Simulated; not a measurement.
# Lattice vibrations of BeSe along high-symmetry lines

BeSe in the cubic space group F4̄3m; a = 5.081 Å. The phonons were computed with LDA by linear response on a 4 × 4 × 4 mesh of wavevectors (a plane-wave cutoff of 420 eV and 12 × 12 × 12 k-points), at the computed lattice constants. Acoustic and optical branches have colours of their own. The density of states beside it is slightly smoothed.

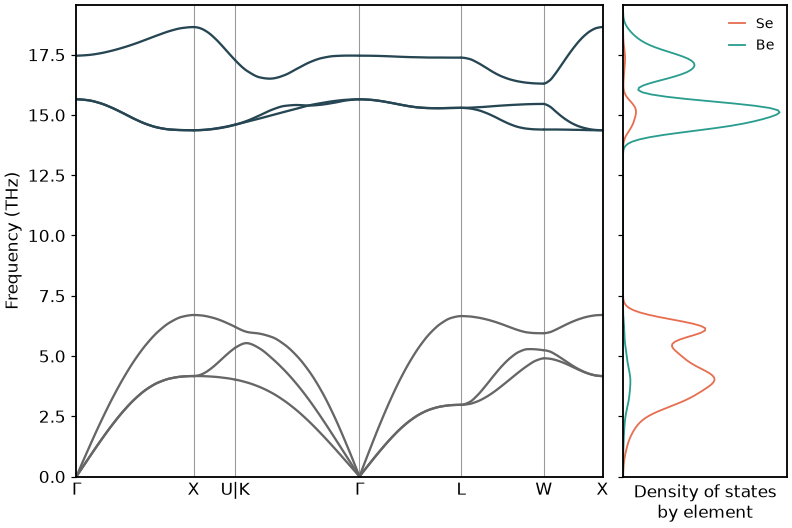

The primitive cell holds two atoms, which makes six branches: three acoustic ones and three optical ones. A gap from 6.70 to 14.37 THz parts the acoustic from the optical branches. Se has most of the kinetic energy under the gap (about 95 %), Be over it (about 95 %). The density of states peaks near 15.11 THz; half of all modes lie below 6.72 THz. The LO–TO splitting is included. It puts the highest mode at Γ, approached from X, at 17.46 THz; without it all modes there would lie at 15.65 THz or below.

| point | frequencies (THz) |
| --- | --- |
| Γ | 0.00 (3×), 15.65 (2×), 17.46 |
| X | 4.17 (2×), 6.70, 14.37 (2×), 18.65 |
| U, K | 4.02, 5.34, 6.21, 14.59, 14.60, 17.27 |
| L | 2.97 (2×), 6.66, 15.30 (2×), 17.38 |
| W | 4.90, 5.24, 5.94, 14.40, 15.46, 16.30 |

Run time: 2.5 min on 4 threads of Arm Neoverse V2, shared host (DFPT phonons, LDA, BeSe, 2 atoms, k-mesh 12×12×12, cutoff 420 eV, q-mesh 4×4×4).
